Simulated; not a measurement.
**Run report: LiBi2Pb2As2O10, single-point calculation**

LiBi2Pb2As2O10 (P1, 17 atoms in the cell), computed with DFT PBEsol, scalar-relativistic, plane waves, PAW, no spin polarisation.

The structure derives from a Materials Project entry. Figures and captions count atoms from 1; the log counts them from 0 in places.

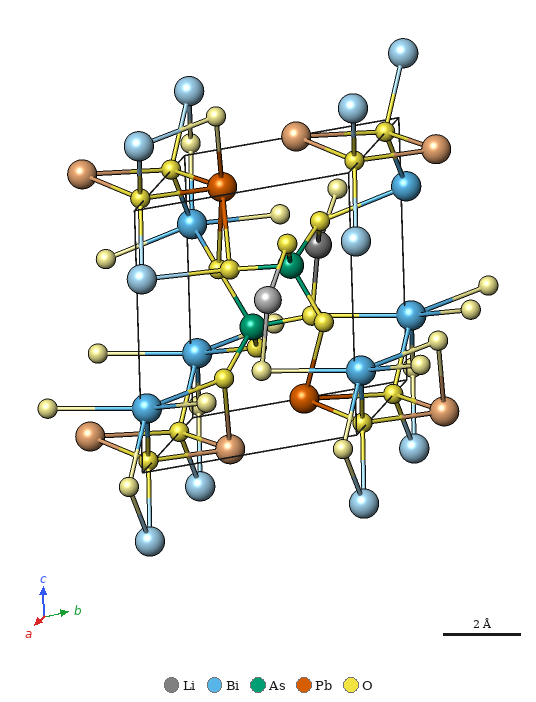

*The input geometry (ball-and-stick view of the cell of the calculation, seen slightly off an axis; neighbours outside the cell are drawn fainter).*

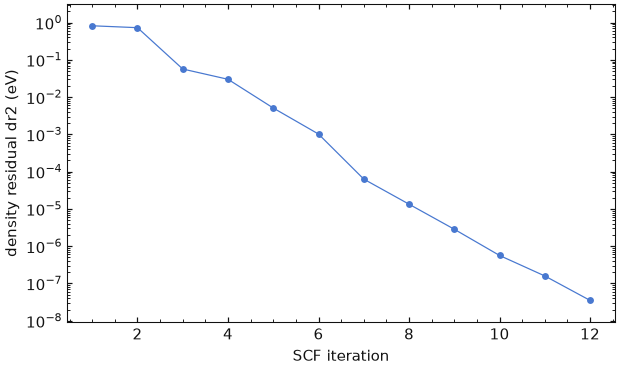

*Convergence of the self-consistent field: density residual dr2 against the SCF iteration.*

The residual falls at every step.

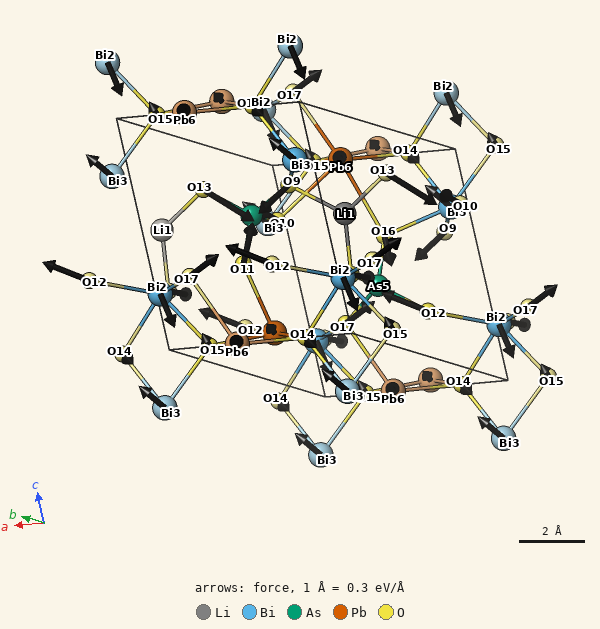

*Forces on the atoms as black arrows (ball-and-stick view of the cell of the calculation, seen at an oblique angle; neighbours outside the cell are drawn fainter; atoms are numbered from 1 in the order of the input); the smallest are left out.*

The largest act on O13 (0.57 eV/Å); O11 (0.51 eV/Å); O12 (0.48 eV/Å); O8 (0.46 eV/Å), among others. The geometry is not a stationary point of this energy.

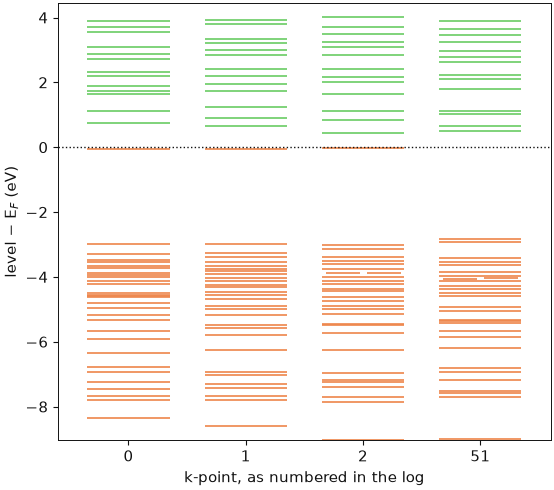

*Kohn–Sham levels near the Fermi level (dotted) at the few k-points that the log prints; levels within 0.02 eV of each other stand side by side.*

The system is metallic on the full mesh.

The input that produced these results follows, with the program's output.

**Input file**
```yaml
crystal:
  lattice:
    - [6.0002040142, 0.0, 0.0]
    - [2.8846743511, 6.7378374341, 0.0]
    - [0.9634998724, 2.2862596908, 6.968020373]
  atoms:
    - { symbol: Li, position: [0.167366, 0.647325, 0.601103] }
    - { symbol: Bi, position: [0.963396, 0.020797, 0.235152] }
    - { symbol: Bi, position: [0.06364, 0.039828, 0.746114] }
    - { symbol: As, position: [0.674779, 0.639702, 0.630475] }
    - { symbol: As, position: [0.297777, 0.363681, 0.356585] }
    - { symbol: Pb, position: [0.417811, 0.270046, 0.928612] }
    - { symbol: Pb, position: [0.663235, 0.680885, 0.114087] }
    - { symbol: O, position: [0.225975, 0.622737, 0.346949] }
    - { symbol: O, position: [0.382759, 0.711166, 0.727362] }
    - { symbol: O, position: [0.749526, 0.374114, 0.669381] }
    - { symbol: O, position: [0.666206, 0.783266, 0.391699] }
    - { symbol: O, position: [0.08874, 0.328524, 0.238847] }
    - { symbol: O, position: [0.874256, 0.674879, 0.749803] }
    - { symbol: O, position: [0.256956, 0.996448, 0.000981] }
    - { symbol: O, position: [0.794441, 0.979319, 0.006266] }
    - { symbol: O, position: [0.317154, 0.216788, 0.602278] }
    - { symbol: O, position: [0.574551, 0.289383, 0.228379] }
basis:
  ecutwfc: 420
  fft_grid_basis: typed
kpoints:
  mp_grid: { grid: [6, 4, 4] }
hamiltonian:
  xc: pbesol
  pseudopotentials: { kind: paw }
scf:
  occupations: { method: gaussian, width: 0.05 }
output:
  forces: true
  stress: true
  eigenvalues: true
  bader: true
  write_density: true
  volumetric_format: npy
```

Command:
```bash
dft run input.yaml --threads 4 --pin off --max-ram 8192MiB --backend cpu --events-out ev --progress --plain --runs-dir out
```

**What the program printed**
```
Engine: dft, aarch64-unknown-linux-gnu
Pseudopotentials: kind: paw
Pseudopotential: Li, paw, valence charge 3, recommended cutoff 420 eV (normal), Li.paw
Pseudopotential: Bi, paw, valence charge 15, recommended cutoff 420 eV (normal), Bi.paw
Pseudopotential: As, paw, valence charge 15, recommended cutoff 420 eV (normal), As.paw
Pseudopotential: Pb, paw, valence charge 14, recommended cutoff 420 eV (normal), Pb.paw
Pseudopotential: O, paw, valence charge 6, recommended cutoff 420 eV (normal), O.paw
Functional definition: PBEsol
  exchange = pbesol_x
  correlation = pbesol_c
Crystal: 17 atoms, lattice volume = 281.706 Å³
Basis set: ecut = 420 eV, 5483 PW (Γ), exchange–correlation on 90×100×100 points (8 copies of the dense FFT grid, shifted against one another)
Bands: 93, of which v1, the nominal top of the filled ones, is band 76 counted from 1 (75 counted from 0)
Symmetry: 1 space group operations
Space group: P1 (ITA 1), of the structure as read, at distance tolerance 6.6e-5 Å
k-points: 52 of 96 (time reversal used)
Non-local potential: Li, projectors of the file, l = 0: 3, l = 1: 2, l = 2: 1
Non-local potential: Bi, projectors of the file, l = 0: 2, l = 1: 2, l = 2: 2, l = 3: 2
Non-local potential: As, projectors of the file, l = 0: 2, l = 1: 2, l = 2: 3, l = 3: 1
Non-local potential: Pb, projectors of the file, l = 0: 2, l = 1: 2, l = 2: 2, l = 3: 2
Non-local potential: O, projectors of the file, l = 0: 2, l = 1: 2, l = 2: 1
PAW form: soft (Blöchl's): semilocal exchange-correlation on the pseudo side does not see the compensation charge
PAW frozen core: Bi, regenerated for the run's functional, and the local potential with it (the file was generated under x = pbe(κ = 0.804, μ = 0.2195149727645171), c = pbe(β = 0.06672455060314922))
PAW frozen core: As, regenerated for the run's functional, and the local potential with it (the file was generated under x = pbe(κ = 0.804, μ = 0.2195149727645171), c = pbe(β = 0.06672455060314922))
PAW frozen core: Pb, regenerated for the run's functional, and the local potential with it (the file was generated under x = pbe(κ = 0.804, μ = 0.2195149727645171), c = pbe(β = 0.06672455060314922))
PAW frozen core: O, regenerated for the run's functional, and the local potential with it (the file was generated under x = pbe(κ = 0.804, μ = 0.2195149727645171), c = pbe(β = 0.06672455060314922))
PAW one-centre angular grid: Li, 110 points (default); XC on 64 Gauss nodes
PAW one-centre angular grid: Bi, 590 points (default); XC on 64 Gauss nodes
PAW one-centre angular grid: As, 590 points (default); XC on 64 Gauss nodes
PAW one-centre angular grid: Pb, 590 points (default); XC on 64 Gauss nodes
PAW one-centre angular grid: O, 110 points (default); XC on 64 Gauss nodes
Initial density: superposition of atomic densities (neutral atoms: chi_scale 0, normalization atom), corrected by the library's trained network
Initial wavefunctions: pseudopotential atomic-orbital guess
Functional: x = pbesol(κ = 0.804, μ = 0.12345679012345678), c = pbesol(β = 0.046)
SCF iter   1: F=—  HF=-63427.790574 eV  |F-HF|=—  |Δ(HF+E_count)|=         —  Δρ=1.61e-2  dr2=8.21e-1  ethr=1.77e-3  ⟨swp⟩=6.0  Hψ=19606  notcnv=0  defer=15
preconditioner: auto → LDOS  [metal: Δε(μ)=0.012 eV  Ē_g=15.704 eV  σ=0.050 eV  W_gap=0.13  n_scr=74 (ndim 8)  ℏωp=25.1 eV  f_vac=0.095  D(μ)=3.43/eV (n_scr^D=16)  β→1.0]
SCF iter   2: F=—  HF=-63427.772725 eV  |F-HF|=—  |Δ(HF+E_count)|=   1.78e-2  Δρ=1.79e-2  dr2=7.30e-1  ethr=5.44e-4  ⟨swp⟩=2.9  Hψ=8765  notcnv=0  defer=647
SCF iter   3: F=—  HF=-63427.592095 eV  |F-HF|=—  |Δ(HF+E_count)|=   1.81e-1  Δρ=3.16e-3  dr2=5.68e-2  ethr=4.84e-4  ⟨swp⟩=2.1  Hψ=7167  notcnv=0  defer=647
SCF iter   4: F=—  HF=-63427.584913 eV  |F-HF|=—  |Δ(HF+E_count)|=   7.18e-3  Δρ=2.70e-3  dr2=3.01e-2  ethr=3.76e-5  ⟨swp⟩=2.1  Hψ=6829  notcnv=0  defer=634
SCF iter   5: F=—  HF=-63427.578555 eV  |F-HF|=—  |Δ(HF+E_count)|=   6.36e-3  Δρ=1.19e-3  dr2=5.10e-3  ethr=2.00e-5  ⟨swp⟩=2.0  Hψ=6861  notcnv=0  defer=634
SCF iter   6: F=—  HF=-63427.577938 eV  |F-HF|=—  |Δ(HF+E_count)|=   6.17e-4  Δρ=5.85e-4  dr2=1.02e-3  ethr=3.38e-6  ⟨swp⟩=2.0  Hψ=7137  notcnv=0  defer=633
SCF iter   7: F=—  HF=-63427.577833 eV  |F-HF|=—  |Δ(HF+E_count)|=   1.05e-4  Δρ=1.60e-4  dr2=6.31e-5  ethr=6.74e-7  ⟨swp⟩=2.0  Hψ=6457  notcnv=0  defer=633
SCF iter   8: F=—  HF=-63427.577877 eV  |F-HF|=—  |Δ(HF+E_count)|=   4.35e-5  Δρ=6.72e-5  dr2=1.34e-5  ethr=4.18e-8  ⟨swp⟩=2.0  Hψ=7445  notcnv=0  defer=633
SCF iter   9: F=—  HF=-63427.577879 eV  |F-HF|=—  |Δ(HF+E_count)|=   1.98e-6  Δρ=2.66e-5  dr2=2.85e-6  ethr=8.91e-9  ⟨swp⟩=2.0  Hψ=7260  notcnv=0  defer=633
SCF iter  10: F=—  HF=-63427.577879 eV  |F-HF|=—  |Δ(HF+E_count)|=   9.40e-8  Δρ=1.17e-5  dr2=5.64e-7  ethr=1.89e-9  ⟨swp⟩=2.0  Hψ=5971  notcnv=0  defer=633
SCF iter  11: F=—  HF=-63427.577879 eV  |F-HF|=—  |Δ(HF+E_count)|=   1.38e-9  Δρ=6.37e-6  dr2=1.59e-7  ethr=3.74e-10  ⟨swp⟩=2.0  Hψ=6511  notcnv=0  defer=633
SCF iter  12: F=-63427.577879 eV  HF=-63427.577879 eV  |F-HF|=7.54e-9  |Δ(HF+E_count)|=   4.93e-9  Δρ=3.33e-6  dr2=3.51e-8  ethr=6.62e-11  ⟨swp⟩=10.8  Hψ=22821  notcnv=0
SCF 1 converged in 12 iterations: F = -63427.577879 eV  dr2 = 3.51e-8
  greatest PAW one-centre occupation: 1.000 electrons in one spin orbital (limit 2), on the Li atom at site 0 (counted from 0), in its partial waves of l = 0
SCF converged after 12 iterations
Free energy (F): -63427.577879 eV
Harris-Foulkes:  -63427.577879 eV  (|F-HF|=7.54e-9)
Internal energy: -63427.573618 eV  (E = F + TS)
E sigma→0 (E₀):  -63427.575748 eV
Entropy (-TS):   -0.004261 eV (-0.251 meV/atom)
Fermi energy:    8.816891 eV
--- Per-component energies (eV) ---
  E_band       = -1182.015482
  E_kinetic    = 3135.226383
  E_local      = -14005.135199  (includes V_loc(G=0)·N_el)
  E_nonlocal   = 960.905068
  E_hartree    = 5769.236795
  E_xc         = -1629.643267
  E_vxc        = -1653.091609  (∫ρ·V_xc dr)
  E_paw        = -46662.357001  (= ΣΔE_a)
  E_vpaw       = -1158.417405  (= ΣTr[D̂ρ^β])
  E_aug_tail   = 0.023067  (compensation charges beyond the density's cutoff)
  E_ewald      = -10998.418938
  E_core_change = 2.589474  (= ΣΔE_core)
  E_smearing   = -0.004261  (= −TS)
  E_closure    = 0.000000  (closes the sum)
  Σ components = -63427.577879   (vs F -63427.577879, Δ=0.00e0)
--- Forces (eV/Å), atoms counted from 1 ---
  atom   1  Li    -0.00706231    -0.01798142    -0.00541703
  atom   2  Bi    -0.11643914    -0.08119587    -0.32175120
  atom   3  Bi     0.20642191     0.16075104     0.19140434
  atom   4  As     0.09039333    -0.02486126     0.00453739
  atom   5  As    -0.05214707     0.08473756    -0.04055943
  atom   6  Pb     0.07209844    -0.15409409     0.10190804
  atom   7  Pb     0.04055384     0.12172210     0.06230104
  atom   8  O     -0.07820392    -0.44547498     0.06839598
  atom   9  O      0.35046806    -0.15639357    -0.20854458
  atom  10  O      0.04904474     0.42605757    -0.00226917
  atom  11  O     -0.02288368    -0.21391316     0.45965614
  atom  12  O      0.42012503     0.13454050     0.18263366
  atom  13  O     -0.44474033    -0.18656111    -0.30105481
  atom  14  O     -0.12560629     0.05474433    -0.12709403
  atom  15  O      0.04735012     0.08667672     0.10909398
  atom  16  O     -0.10570057     0.10840679    -0.33474131
  atom  17  O     -0.32372999     0.10277215     0.16150641
  max |Σ_I F_I| component: 6.67e-5 eV/Å
--- Stress (GPa, compression-positive) ---
       -4.521848      -0.183602       0.101301
       -0.183603      -4.260733      -0.115060
        0.101300      -0.115061      -4.452158
  P = ⅓ Tr σ = -4.4116 GPa (-44.116 kbar)
--- Band table (eV; the first three rows and the last of 52) ---
  k-point 0: bands = ["-36.5640", "-29.7755", "-29.7631", "-29.7544", "-29.6912", "-29.6739", "-29.6237", "-29.6180", "-29.6106", "-29.5567", "-29.5419", "-15.8116", "-15.7855", "-15.7150", "-15.6925", "-15.6731", "-15.5175", "-15.4608", "-15.4441", "-15.4246", "-15.3820", "-13.0148", "-12.6752", "-11.1764", "-11.0242", "-10.9740", "-10.9047", "-10.7621", "-10.7190", "-10.6799", "-10.2768", "-8.9786", "-8.9512", "-8.9326", "-8.9256", "-8.9123", "-8.8881", "-8.8761", "-8.8588", "-8.8046", "-8.4862", "-3.7409", "-3.5521", "-1.9213", "-1.7865", "-0.5953", "0.4677", "1.0335", "1.1464", "1.3611", "1.5803", "1.8824", "2.0382", "2.4634", "2.8880", "3.1595", "3.5012", "3.6397", "3.8588", "3.9982", "4.1841", "4.2152", "4.2686", "4.3221", "4.5915", "4.7020", "4.8046", "4.8629", "4.9509", "5.1053", "5.1622", "5.2821", "5.3423", "5.5227", "5.8185", "8.7508", "9.5495", "9.9264", "10.4560", "10.5358", "10.7121", "11.0051", "11.1230", "11.5325", "11.6778", "11.9176", "12.3612", "12.5250", "12.7202", "13.2703", "13.7080", "13.9819", "14.1361"]
  k-point 1: bands = ["-36.5640", "-29.7755", "-29.7631", "-29.7544", "-29.6912", "-29.6739", "-29.6237", "-29.6180", "-29.6106", "-29.5567", "-29.5419", "-15.8109", "-15.7860", "-15.7144", "-15.6924", "-15.6720", "-15.5172", "-15.4608", "-15.4444", "-15.4268", "-15.3822", "-12.9995", "-12.6711", "-11.2971", "-11.0051", "-10.9396", "-10.8724", "-10.7727", "-10.7183", "-10.6800", "-10.2685", "-8.9784", "-8.9512", "-8.9314", "-8.9231", "-8.9103", "-8.8902", "-8.8717", "-8.8531", "-8.7872", "-8.4853", "-4.0475", "-3.2914", "-1.8630", "-1.6012", "-0.5817", "0.2204", "1.0133", "1.1495", "1.3803", "1.5276", "1.8014", "1.8911", "2.5763", "3.0261", "3.2502", "3.3413", "3.6360", "3.8315", "3.9221", "4.1303", "4.2570", "4.3361", "4.5162", "4.5684", "4.6950", "4.7772", "4.9167", "4.9946", "5.0602", "5.1396", "5.2841", "5.4215", "5.5394", "5.8315", "8.7731", "9.4770", "9.7249", "10.0555", "10.5515", "10.7697", "11.0269", "11.2382", "11.6504", "11.8195", "12.0196", "12.1480", "12.6081", "12.7350", "13.3538", "13.6004", "13.9267", "14.0675"]
  k-point 2: bands = ["-36.5640", "-29.7755", "-29.7631", "-29.7544", "-29.6912", "-29.6739", "-29.6237", "-29.6180", "-29.6106", "-29.5567", "-29.5419", "-15.8101", "-15.7864", "-15.7139", "-15.6923", "-15.6709", "-15.5167", "-15.4606", "-15.4447", "-15.4291", "-15.3824", "-12.9835", "-12.6672", "-11.3761", "-11.0122", "-10.9368", "-10.8131", "-10.8012", "-10.7081", "-10.6820", "-10.2609", "-8.9783", "-8.9512", "-8.9304", "-8.9214", "-8.9085", "-8.8914", "-8.8714", "-8.8416", "-8.7716", "-8.4843", "-4.2089", "-3.1805", "-1.8021", "-1.3808", "-0.4285", "-0.2029", "0.9697", "1.1250", "1.4197", "1.5888", "1.6485", "1.8378", "2.5552", "3.0830", "3.3293", "3.3778", "3.6581", "3.8404", "3.9312", "4.0652", "4.2092", "4.3724", "4.4553", "4.5962", "4.7012", "4.8267", "4.9304", "4.9479", "5.0717", "5.2063", "5.3201", "5.4169", "5.6648", "5.8105", "8.7865", "9.2552", "9.6681", "9.9406", "10.4544", "10.8352", "10.9960", "11.2229", "11.6595", "11.9147", "12.0608", "12.3184", "12.5195", "12.8401", "13.4013", "13.5252", "13.7828", "14.0877"]
  k-point 51: bands = ["-36.5639", "-29.7755", "-29.7631", "-29.7545", "-29.6912", "-29.6739", "-29.6237", "-29.6180", "-29.6106", "-29.5567", "-29.5419", "-15.8103", "-15.7867", "-15.7142", "-15.6923", "-15.6708", "-15.5196", "-15.4607", "-15.4450", "-15.4282", "-15.3819", "-12.9621", "-12.6370", "-11.2015", "-11.0752", "-11.0098", "-10.9271", "-10.8256", "-10.7158", "-10.6410", "-10.2843", "-8.9780", "-8.9475", "-8.9310", "-8.9189", "-8.9124", "-8.8965", "-8.8726", "-8.8421", "-8.7325", "-8.6211", "-3.7036", "-3.1349", "-2.0260", "-1.4123", "-0.5659", "-0.1786", "1.0978", "1.2489", "1.2943", "1.6389", "1.8739", "1.9932", "2.6185", "2.9673", "3.1561", "3.3939", "3.4414", "3.4766", "3.7749", "3.8967", "4.2244", "4.3187", "4.4321", "4.5300", "4.6957", "4.7597", "4.7734", "4.8364", "4.9661", "5.1695", "5.2750", "5.4098", "5.8790", "5.9811", "9.3266", "9.4635", "9.8466", "9.9223", "10.6056", "10.9143", "11.0538", "11.4597", "11.6144", "11.7876", "12.0698", "12.2857", "12.4752", "12.6981", "13.3970", "13.6771", "14.1027", "14.2423"]
--- Bader charges: 17 sites ---
  site symbol  charge [e]  shift [e]
     0     Li      0.8810     0.0009
     1     Bi      1.5589     0.0009
     2     Bi      1.7761     0.0012
     3     As      2.5443     0.0264
     4     As      2.3900     0.0223
     5     Pb      1.3195     0.0002
     6     Pb      1.3793     0.0002
     7      O     -1.2263     0.0062
     8      O     -1.2464     0.0061
     9      O     -1.1877     0.0058
    10      O     -1.1602     0.0072
    11      O     -1.1702     0.0058
    12      O     -1.2322     0.0074
    13      O     -1.1452     0.0005
    14      O     -1.1488     0.0008
    15      O     -1.1641     0.0053
    16      O     -1.1682     0.0047
  estimated error of the sums over rays = 5.3e-4 e
```

**Key numbers**

- outcome: converged
- space group (tolerance 0.01 Å): P1 (1)
- electrons treated: 151
- free energy: −63427.5779 eV
- Fermi energy: 8.817 eV
- gap on the k-point mesh: none (metallic)
- pressure: −4.41 GPa
- largest force (length of the vector): 0.569 eV/Å
- hardware: 4 threads of Arm Neoverse N1, 98 GiB of memory available, shared host
- wall time: 2.3 min (CPU time 9.2 min)
- peak memory: 1.4 GiB

**Remarks**

Spin–orbit coupling is left out, which matters for Bi and Pb. The cell holds an odd number of electrons but the run has no spin polarisation, so it comes out as a metal.
